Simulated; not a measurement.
# Ge: 5 runs along one coordinate

System: Ge (R-3, 8 atoms in the cell).
Method: DFT LDA, scalar-relativistic, plane waves, PAW, PAW set soft_1, no spin polarisation.

The 5 runs differ only in the geometry, by a strain of the cell at fixed fractional positions. Against run 3, the strain is εxx = −0.77 η, εyy = −0.77 η and εzz = η. The structure derives from a Materials Project entry.

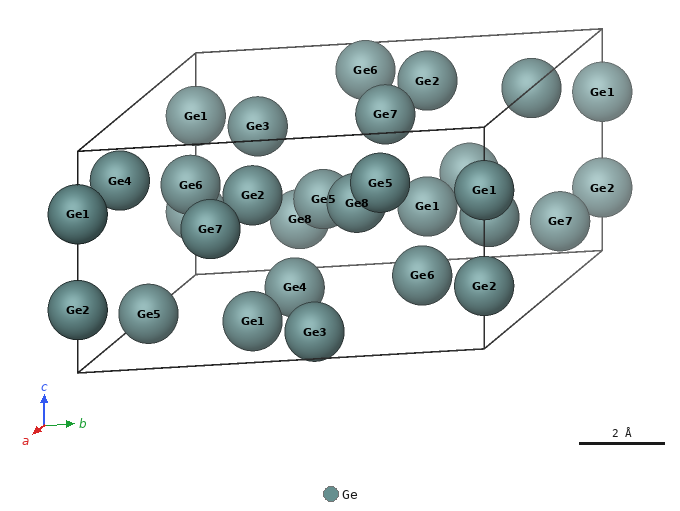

Figure 1. The structure of run 3 (spheres-only view of the cell 3 times as large as that of the calculation, set on its symmetry axes, seen slightly off an axis; atoms are numbered from 1 in the order of the input).

### Input of run 3
```yaml
crystal:
  lattice:
    - [4.9289, 2.8457017418, 1.7966666667]
    - [-4.9289, 2.8457017418, 1.7966666667]
    - [0.0, -5.6914034836, 1.7966666667]
  atoms:
    - { symbol: Ge, position: [0.7160372198, 0.7160372198, 0.7160372198] }
    - { symbol: Ge, position: [0.2839627802, 0.2839627802, 0.2839627802] }
    - { symbol: Ge, position: [0.0289443365, 0.7253625346, 0.5322921793] }
    - { symbol: Ge, position: [0.5322921793, 0.0289443365, 0.7253625346] }
    - { symbol: Ge, position: [0.7253625346, 0.5322921793, 0.0289443365] }
    - { symbol: Ge, position: [0.9710556635, 0.2746374654, 0.4677078207] }
    - { symbol: Ge, position: [0.4677078207, 0.9710556635, 0.2746374654] }
    - { symbol: Ge, position: [0.2746374654, 0.4677078207, 0.9710556635] }
basis:
  ecutwfc: 420
kpoints:
  mp_grid: { grid: [9, 9, 9] }
hamiltonian:
  xc: lda
  pseudopotentials: { kind: paw, paw: { folder: soft_1 } }
scf:
  occupations: { method: gaussian, width: 0.15 }
output:
  forces: true
  stress: true
  eigenvalues: true
```

Command:
```bash
dft run input.yaml --threads 4 --pin off --max-ram 8192MiB --backend cpu --events-out ev --progress --plain --runs-dir out
```

Run 2 differs from it as follows:
```diff
-    - [4.9289, 2.8457017418, 1.7966666667]
-    - [-4.9289, 2.8457017418, 1.7966666667]
-    - [0.0, -5.6914034836, 1.7966666667]
+    - [5.0265, 2.9020511281, 1.7502]
+    - [-5.0265, 2.9020511281, 1.7502]
+    - [0.0, -5.8041022562, 1.7502]
```

### Results, with one run withheld

```tsv
run	strain parameter η (%)	free energy per atom, from the lowest run given (meV)	pressure (GPa)
1	−5.1724	146.71	5.76
2	−2.5862	?	?
3	0.0000	25.10	5.68
4	5.1724	0.00	8.12
5	7.7584	37.62	10.54
```

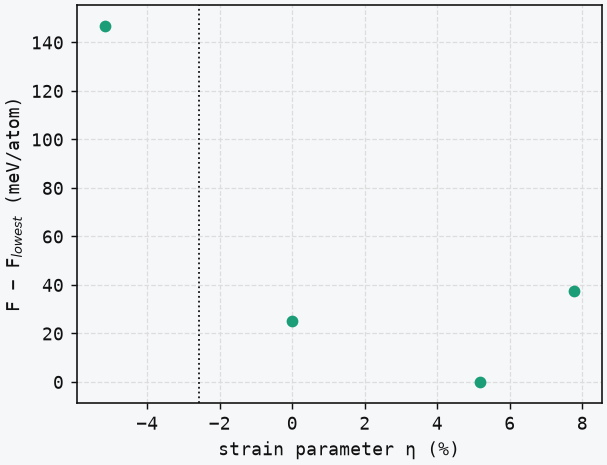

Figure 2. Free energy per atom of the runs given; the dotted line marks run 2.

Estimate the energy of run 2 from the others.

A quadratic polynomial in the coordinate, fitted to the 4 runs given, misses them by at most 4.22 meV per atom. With x = η − 1.9396, it reads F = 2.951 − 6.0849 x + 2.0033 x² (meV per atom). At run 2 it gives 71.52 meV per atom, and the run itself gives 79.19. The fit has its minimum at η = 3.4583 %. So low a polynomial doesn't follow these energies more closely.

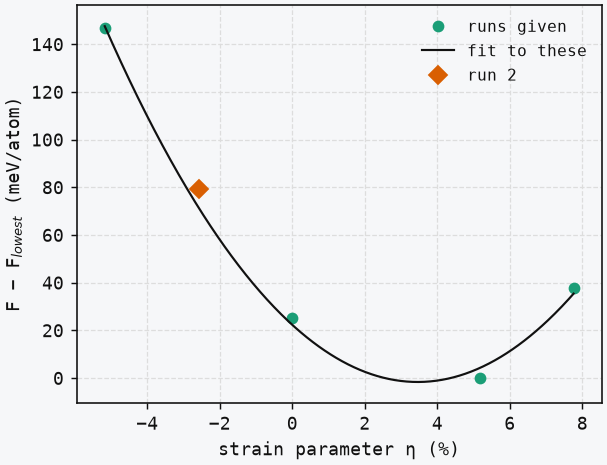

Figure 3. The fit and the withheld run.

### Output, shortened to warnings, some set-up lines, iterations and results (run 2)
```
Warning: [file] the record states the generating functional pbe (its physics header spells it `PBE`), which answers neither for hamiltonian.xc's functional nor for the lda family's — results may be inconsistent (PPs are generated against a specific XC)
Basis set: ecut = 420 eV, 2993 PW (Γ)
Symmetry: 6 space group operations
k-points: 125 of 729
Initial density: superposition of atomic densities (chi_scale 0.1, normalization cell)
[...]
SCF iter   1: F=—  HF=-33724.314628 eV  |F-HF|=—  |Δ(HF+E_count)|=         —  Δρ=3.47e-2  dr2=1.60e0  ethr=3.10e-3  ⟨swp⟩=6.1  Hψ=28914  notcnv=0  defer=3
SCF iter   2: F=—  HF=-33724.115317 eV  |F-HF|=—  |Δ(HF+E_count)|=   1.99e-1  Δρ=2.24e-2  dr2=7.23e-1  ethr=1.42e-3  ⟨swp⟩=2.0  Hψ=10718  notcnv=0  defer=599
SCF iter   3: F=—  HF=-33723.952332 eV  |F-HF|=—  |Δ(HF+E_count)|=   1.63e-1  Δρ=3.32e-3  dr2=2.14e-2  ethr=6.45e-4  ⟨swp⟩=2.0  Hψ=10799  notcnv=0  defer=599
SCF iter   4: F=—  HF=-33723.936357 eV  |F-HF|=—  |Δ(HF+E_count)|=   1.60e-2  Δρ=2.22e-3  dr2=8.93e-3  ethr=1.91e-5  ⟨swp⟩=2.0  Hψ=13430  notcnv=0  defer=599
SCF iter   5: F=—  HF=-33723.935470 eV  |F-HF|=—  |Δ(HF+E_count)|=   8.87e-4  Δρ=5.27e-4  dr2=7.67e-4  ethr=7.98e-6  ⟨swp⟩=3.0  Hψ=15033  notcnv=0  defer=599
SCF iter   6: F=—  HF=-33723.935342 eV  |F-HF|=—  |Δ(HF+E_count)|=   1.27e-4  Δρ=1.24e-4  dr2=3.66e-5  ethr=6.84e-7  ⟨swp⟩=2.0  Hψ=9906  notcnv=0  defer=599
SCF iter   7: F=—  HF=-33723.935374 eV  |F-HF|=—  |Δ(HF+E_count)|=   3.16e-5  Δρ=4.08e-5  dr2=2.66e-6  ethr=3.27e-8  ⟨swp⟩=2.0  Hψ=15477  notcnv=0  defer=600
SCF iter   8: F=—  HF=-33723.935372 eV  |F-HF|=—  |Δ(HF+E_count)|=   1.43e-6  Δρ=2.18e-5  dr2=1.07e-6  ethr=2.37e-9  ⟨swp⟩=2.0  Hψ=14915  notcnv=0  defer=600
SCF iter   9: F=—  HF=-33723.935372 eV  |F-HF|=—  |Δ(HF+E_count)|=   4.36e-7  Δρ=8.68e-6  dr2=2.23e-7  ethr=9.53e-10  ⟨swp⟩=2.0  Hψ=14486  notcnv=0  defer=600
SCF iter  10: F=-33723.935372 eV  HF=-33723.935372 eV  |F-HF|=9.71e-9  |Δ(HF+E_count)|=   5.94e-8  Δρ=2.44e-6  dr2=1.50e-8  ethr=8.93e-11  ⟨swp⟩=9.9  Hψ=33841  notcnv=0
SCF 1 converged in 10 iterations: F = -33723.935372 eV  dr2 = 1.50e-8
SCF converged after 10 iterations
Free energy (F): -33723.935372 eV
Harris-Foulkes:  -33723.935372 eV  (|F-HF|=9.71e-9)
Internal energy: -33723.912485 eV  (E = F + TS)
E sigma→0 (E₀):  -33723.923929 eV
Entropy (-TS):   -0.022887 eV (-2.861 meV/atom)
Fermi energy:    10.188508 eV
--- Per-component energies (eV) ---
  E_band       = -1005.687190
  E_kinetic    = 754.872010
  E_local      = -16422.191963  (includes V_loc(G=0)·N_el)
  E_nonlocal   = 1764.340873
  E_hartree    = 7890.664433
  E_xc         = -577.496486
  E_vxc        = -532.708947  (∫ρ·V_xc dr)
  E_paw        = -15470.059965  (= ΣΔE_a)
  E_vpaw       = -2351.329891  (= ΣTr[D̂ρ^β])
  E_aug_tail   = 0.000090  (compensation charges beyond the density's cutoff)
  E_ewald      = -11679.308090
  E_core_change = 15.266612  (= ΣΔE_core)
  E_smearing   = -0.022887  (= −TS)
  E_closure    = -0.000000  (closes the sum)
  Σ components = -33723.935372   (vs F -33723.935372, Δ=0.00e0)
--- Forces (eV/Å), atoms counted from 1 ---
  atom   1  Ge    -0.00000000     0.00000000     2.13693819
  atom   2  Ge     0.00000000    -0.00000000    -2.13693819
  atom   3  Ge    -0.06280312    -0.96076257     0.03698818
  atom   4  Ge     0.86344635     0.42599219     0.03698818
  atom   5  Ge    -0.80064323     0.53477038     0.03698818
  atom   6  Ge     0.06280312     0.96076257    -0.03698818
  atom   7  Ge    -0.86344635    -0.42599219    -0.03698818
  atom   8  Ge     0.80064323    -0.53477038    -0.03698818
  max |Σ_I F_I| component: 1.39e-17 eV/Å
--- Stress (GPa, compression-positive) ---
       -1.017849      -0.000000      -0.000000
        0.000000      -1.017849       0.000000
       -0.000000       0.000000      18.527183
  P = ⅓ Tr σ = 5.4972 GPa (54.972 kbar)
```

The program warns: the PAW datasets were made with another functional.

Run times: 5 timed runs behind this (LDA single point; inputs of 8 atoms) took 5.9 to 49 s of wall time each (median 6.8 s), on 4 threads of AMD EPYC 9R45 (Zen 5) or Arm Neoverse N1. The hosts were shared with other jobs. The program was a development build.
